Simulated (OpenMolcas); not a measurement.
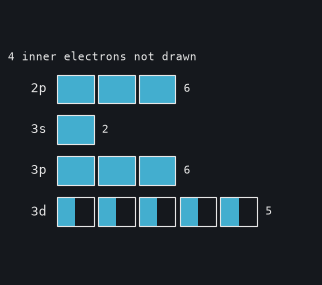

The outer shells of the leading configuration of the lowest level: a box for each of the 2l + 1 orbitals, shaded by the share of the shell that is filled, with the electron count at the right.

## Run report: Fe³⁺, multiconfigurational calculation

System: Fe³⁺, among 6 point charges of −2 e at 2.12 Å, octahedron (Oh), whose field is part of the energies.
Method: state-averaged SS-CASPT2, IPEA shift 0.25, imaginary shift 0.1 hartree, closed shells 3s 3p correlated, active space 5 electrons in the shell 3d, basis ANO-RCC-VDZP, DKH2 scalar Hamiltonian, spin-orbit coupling by RASSI with atomic mean-field integrals (OpenMolcas).

## Input
```
&GATEWAY
Coord
1

Fe 0.0 0.0 0.0
Basis=ANO-RCC-VDZP
Group=XYZ
NoMove
AngMom=0.0 0.0 0.0
AMFI
XField
3 Angstrom 0
2.120000 0.000000 0.000000 -2.000000
0.000000 2.120000 0.000000 -2.000000
0.000000 0.000000 2.120000 -2.000000
&SEWARD
&RASSCF
FileOrb=start.orb
Symmetry=1
Spin=6
nActEl=5 0 0
Inactive=3 6
Ras2=5 0
CIRoot=1 1 1
SDav=1
CIMx=300
Iter=120 100
PrWF=0.3
OrbListing=Nothing
MaxOrb=0
>>> COPY $Project.JobIph JOB001
&RASSCF
FileOrb=start.orb
Symmetry=1
Spin=4
nActEl=5 0 0
Inactive=3 6
Ras2=5 0
CIRoot=24 24 1
SDav=24
CIMx=300
Iter=120 100
PrWF=0.3
OrbListing=Nothing
MaxOrb=0
>>> COPY $Project.JobIph JOB002
&RASSCF
FileOrb=start.orb
Symmetry=1
Spin=2
nActEl=5 0 0
Inactive=3 6
Ras2=5 0
CIRoot=75 75 1
SDav=75
CIMx=300
Iter=120 100
PrWF=0.3
OrbListing=Nothing
MaxOrb=0
>>> COPY $Project.JobIph JOB003
&RASSI
NrOfJobIphs=3 1 24 75
1
1 2 3 4 5 6 7 8 9 10 11 12 13 14 15 16 17 18 19 20 21 22 23 24
1 2 3 4 5 6 7 8 9 10 11 12 13 14 15 16 17 18 19 20 21 22 23 24 25 26 27
28 29 30 31 32 33 34 35 36 37 38 39 40 41 42 43 44 45 46 47 48 49 50 51
52 53 54 55 56 57 58 59 60 61 62 63 64 65 66 67 68 69 70 71 72 73 74 75
IphNames
JOB001
JOB002
JOB003
EJob
SpinOrbit
DIPRint=1.0
SOCoupling=1000.0
Subsets=2
Property=9
'ANGMOM' 1 'ANGMOM' 2 'ANGMOM' 3 'MLTPL  1' 1 'MLTPL  1' 2 'MLTPL  1' 3
'AMFI' 1 'AMFI' 2 'AMFI' 3
SOProperty=3
'ANGMOM' 1 'ANGMOM' 2 'ANGMOM' 3
>>> COPY JOB001 $Project.JobIph
&CASPT2
Multistate=1 1
Frozen=2 3
IPEA=0.25
Imaginary=0.1
MaxIter=60
WThr=0.0 0.3 0.05
PrWF=0.5
NoMix
>>> COPY JOB002 $Project.JobIph
&CASPT2
Multistate=24 1 2 3 4 5 6 7 8 9 10 11 12 13 14 15 16 17 18 19 20 21 22
23 24
NoMult
Frozen=2 3
IPEA=0.25
Imaginary=0.1
MaxIter=60
WThr=0.0 0.3 0.05
PrWF=0.5
NoMix
>>> COPY JOB003 $Project.JobIph
&CASPT2
Multistate=75 1 2 3 4 5 6 7 8 9 10 11 12 13 14 15 16 17 18 19 20 21 22
23 24 25 26 27 28 29 30 31 32 33 34 35 36 37 38 39 40 41 42 43 44 45 46
47 48 49 50 51 52 53 54 55 56 57 58 59 60 61 62 63 64 65 66 67 68 69 70
71 72 73 74 75
NoMult
Frozen=2 3
IPEA=0.25
Imaginary=0.1
MaxIter=60
WThr=0.0 0.3 0.05
PrWF=0.5
NoMix
```

The file start.orb holds starting orbitals from an earlier step. A driver script formed the levels outside the program, from RASSI's spin-orbit matrix and the CASPT2 energies (for multi-state variants, the effective Hamiltonian), averaged over the components of each term or state. The log and the time are those of the CASPT2 step.

Hardware: 1 thread of Arm Neoverse V1, 24 GiB of memory available, shared host.

Command:
```bash
OMP_NUM_THREADS=1 MOLCAS_MEM=1689 MOLCAS_PROJECT=a pymolcas a.inp > a.log  # once for each step of the input, in one work folder
```

## Output (extracts)
```
--- CASPT2 ---
Orbital specifications:
      -----------------------

      Symmetry species                           1   2
                                                ag  au
      Frozen orbitals                            2   3
      Inactive orbitals                          1   3
      Active orbitals                            5   0
      Secondary orbitals                         7  13
      Deleted orbitals                           0   0
      Number of basis functions                 15  19
Type of calculation                        SS-CASPT2
      Fock operator                              state-specific
      IPEA shift                                 0.25
      Real shift                                 0.00
      Imaginary shift                            0.10
      The input orbitals will be transformed to quasi-canonical
Reference energy:       -1278.4652106297
      E2 (Non-variational):      -0.2631270172
      Shift correction:          -0.0000730798
      E2 (Variational):          -0.2632000969
      Total energy:           -1278.7284107266
      Residual norm:              0.0000000550
      Reference weight:           0.96143
      Contributions to the CASPT2 correlation energy
      Active & Virtual Only:         -0.0516163707
      One Inactive Excited:          -0.1357307970
      Two Inactive Excited:          -0.0757798494
::    CASPT2 Root  1     Total energy:  -1278.72841073
--- CASPT2 ---
Orbital specifications:
      -----------------------

      Symmetry species                           1   2
                                                ag  au
      Frozen orbitals                            2   3
      Inactive orbitals                          1   3
      Active orbitals                            5   0
      Secondary orbitals                         7  13
      Deleted orbitals                           0   0
      Number of basis functions                 15  19
Type of calculation                        SS-CASPT2
      Fock operator                              state-specific
      IPEA shift                                 0.25
      Real shift                                 0.00
      Imaginary shift                            0.10
      The input orbitals will be transformed to quasi-canonical
Reference energy:       -1278.2989403384
      E2 (Non-variational):      -0.2749282758
      Shift correction:          -0.0000865436
      E2 (Variational):          -0.2750148194
      Total energy:           -1278.5739551578
      Residual norm:              0.0000007083
      Reference weight:           0.95860
      Contributions to the CASPT2 correlation energy
      Active & Virtual Only:         -0.0560981099
      One Inactive Excited:          -0.1421775188
      Two Inactive Excited:          -0.0766526471
Reference energy:       -1278.2989403384
      E2 (Non-variational):      -0.2749576422
      Shift correction:          -0.0000865657
      E2 (Variational):          -0.2750442079
      Total energy:           -1278.5739845463
      Residual norm:              0.0000006770
      Reference weight:           0.95858
      Contributions to the CASPT2 correlation energy
      Active & Virtual Only:         -0.0561210088
      One Inactive Excited:          -0.1421785842
      Two Inactive Excited:          -0.0766580493
::    CASPT2 Root  1     Total energy:  -1278.57395516
::    CASPT2 Root  2     Total energy:  -1278.57398455
::    CASPT2 Root  3     Total energy:  -1278.57398448
::    CASPT2 Root  4     Total energy:  -1278.57131581
::    CASPT2 Root  5     Total energy:  -1278.57133430
::    CASPT2 Root  6     Total energy:  -1278.57129136
::    CASPT2 Root  7     Total energy:  -1278.57009002
::    CASPT2 Root  8     Total energy:  -1278.57004616
::    CASPT2 Root  9     Total energy:  -1278.56899460
::    CASPT2 Root 10     Total energy:  -1278.54631339
::    CASPT2 Root 11     Total energy:  -1278.54623221
::    CASPT2 Root 12     Total energy:  -1278.54629159
::    CASPT2 Root 13     Total energy:  -1278.54045774
::    CASPT2 Root 14     Total energy:  -1278.54059983
::    CASPT2 Root 15     Total energy:  -1278.54060051
::    CASPT2 Root 16     Total energy:  -1278.53807840
::    CASPT2 Root 17     Total energy:  -1278.53803701
::    CASPT2 Root 18     Total energy:  -1278.47143850
::    CASPT2 Root 19     Total energy:  -1278.47144462
::    CASPT2 Root 20     Total energy:  -1278.47143587
::    CASPT2 Root 21     Total energy:  -1278.46635111
::    CASPT2 Root 22     Total energy:  -1278.46661105
::    CASPT2 Root 23     Total energy:  -1278.46640862
::    CASPT2 Root 24     Total energy:  -1278.46686757
--- CASPT2 ---
Orbital specifications:
      -----------------------

      Symmetry species                           1   2
                                                ag  au
      Frozen orbitals                            2   3
      Inactive orbitals                          1   3
      Active orbitals                            5   0
      Secondary orbitals                         7  13
      Deleted orbitals                           0   0
      Number of basis functions                 15  19
Type of calculation                        SS-CASPT2
      Fock operator                              state-specific
      IPEA shift                                 0.25
      Real shift                                 0.00
      Imaginary shift                            0.10
      The input orbitals will be transformed to quasi-canonical
Reference energy:       -1278.2275309771
      E2 (Non-variational):      -0.2751733453
      Shift correction:          -0.0000910120
      E2 (Variational):          -0.2752643574
      Total energy:           -1278.5027953345
      Residual norm:              0.0000002597
      Reference weight:           0.95812
      Contributions to the CASPT2 correlation energy
      Active & Virtual Only:         -0.0542823891
      One Inactive Excited:          -0.1512215878
      Two Inactive Excited:          -0.0696693684
Reference energy:       -1278.2275309771
      E2 (Non-variational):      -0.2751368575
      Shift correction:          -0.0000909776
      E2 (Variational):          -0.2752278350
      Total energy:           -1278.5027588122
      Residual norm:              0.0000002591
      Reference weight:           0.95813
      Contributions to the CASPT2 correlation energy
      Active & Virtual Only:         -0.0542820023
      One Inactive Excited:          -0.1511890110
      Two Inactive Excited:          -0.0696658442
::    CASPT2 Root  1     Total energy:  -1278.50279533
::    CASPT2 Root  2     Total energy:  -1278.50275881
::    CASPT2 Root  3     Total energy:  -1278.50269571
::    CASPT2 Root  4     Total energy:  -1278.50150510
::    CASPT2 Root  5     Total energy:  -1278.50012679
::    CASPT2 Root  6     Total energy:  -1278.49986991
::    CASPT2 Root  7     Total energy:  -1278.50003573
::    CASPT2 Root  8     Total energy:  -1278.49962533
::    CASPT2 Root  9     Total energy:  -1278.49948750
::    CASPT2 Root 10     Total energy:  -1278.49941596
::    CASPT2 Root 11     Total energy:  -1278.49833960
::    CASPT2 Root 12     Total energy:  -1278.49843222
::    CASPT2 Root 13     Total energy:  -1278.49637035
::    CASPT2 Root 14     Total energy:  -1278.49019887
::    CASPT2 Root 15     Total energy:  -1278.49019908
::    CASPT2 Root 16     Total energy:  -1278.49061333
::    CASPT2 Root 17     Total energy:  -1278.48567694
::    CASPT2 Root 18     Total energy:  -1278.48576465
::    CASPT2 Root 19     Total energy:  -1278.47805323
::    CASPT2 Root 20     Total energy:  -1278.47784785
::    CASPT2 Root 21     Total energy:  -1278.47800425
::    CASPT2 Root 22     Total energy:  -1278.47227750
::    CASPT2 Root 23     Total energy:  -1278.47052489
::    CASPT2 Root 24     Total energy:  -1278.47031615
::    CASPT2 Root 25     Total energy:  -1278.47057131
::    CASPT2 Root 26     Total energy:  -1278.45427498
::    CASPT2 Root 27     Total energy:  -1278.45445044
::    CASPT2 Root 28     Total energy:  -1278.45439681
::    CASPT2 Root 29     Total energy:  -1278.45211096
::    CASPT2 Root 30     Total energy:  -1278.45226828
```

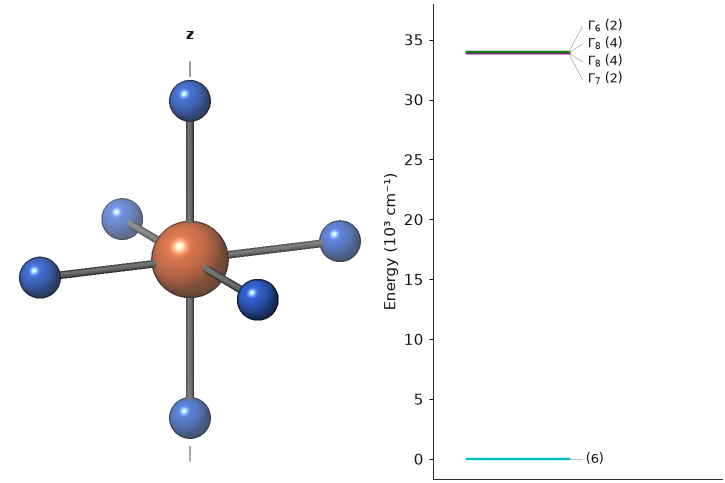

Fe³⁺ (3d⁵) among 6 point charges of −2 e at 2.12 Å, arranged as: octahedron (Oh), with its levels. Labels give the representation in O, Td, D4 or D3 as the site allows (double group for half-integer spin) where it could be assigned and, in brackets, the degeneracy; spin-free states, where drawn, share the zero of the spin-orbit levels. The ground level is 6-fold degenerate, 100 % from states of spin multiplicity 6. The next level lies at 33,900 cm⁻¹ (Γ₇).

## Summary

| quantity | value |
| --- | --- |
| outcome | converged |
| energy of the lowest spin-free term | −1278.72841 hartree |
| energy of the lowest spin-orbit level | −1278.72855 hartree |
| CASPT2 correlation energy | −0.2632 hartree |
| largest spread among components of a term | 125.6 cm⁻¹ |
| lowest reference weight | 0.950 |
| wall time | 6.9 s |

## Notes

The components of ²T1, which symmetry makes degenerate, are split by 126 cm⁻¹ in CASPT2, and those of 8 more by over 50 cm⁻¹. This is an artefact; the levels of such states rest on averages and are uncertain by about as much. To bear in mind: point charges lack covalency, field too small at true ligand charges; small active space favours high spin, ground spin may be wrong.
